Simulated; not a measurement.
# Second-order quadrupolar lines: ¹⁷O in SiO₂

Quartz (SiO₂), space group P3₁21, No. 152. The field gradients at the nuclei come from a PBE calculation by the program. ¹⁷O has spin 5/2. Drawn is its central transition under fast spinning, to second order in the quadrupolar coupling, with 1.4 ppm of broadening; dotted lines mark the isotropic shift.

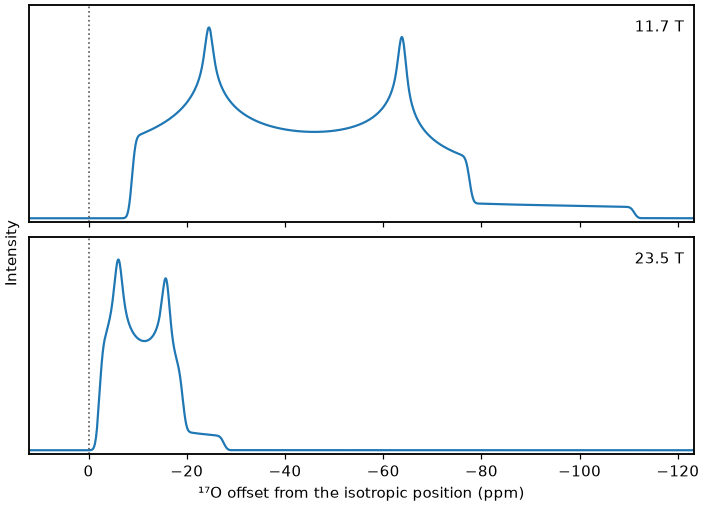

```
site                       neighbours  atoms in the computed cell  C_Q (MHz)     η
   O  the bridge Si–O–Si (angle 141°)                           6       5.78  0.25
```

One site gives one such line: its steps and horns come from crystallites in all orientations, not from several sites. In silica, couplings of ¹⁷O computed this way come out about a tenth above measured ones. The second-order effect pulls the line to the right of its isotropic position, the centre of gravity of O by 44.9 ppm at 11.7 T and by 11.1 ppm at 23.5 T. In ppm it falls with the square of the field, so the line also narrows by the same factor, 4.0.

Run time: 0.67 s on 8 threads of Arm Neoverse V2, shared host (SCF and fields at the nuclei, PBE, SiO2, 9 atoms, k-mesh 4×4×3, cutoff 420 eV).
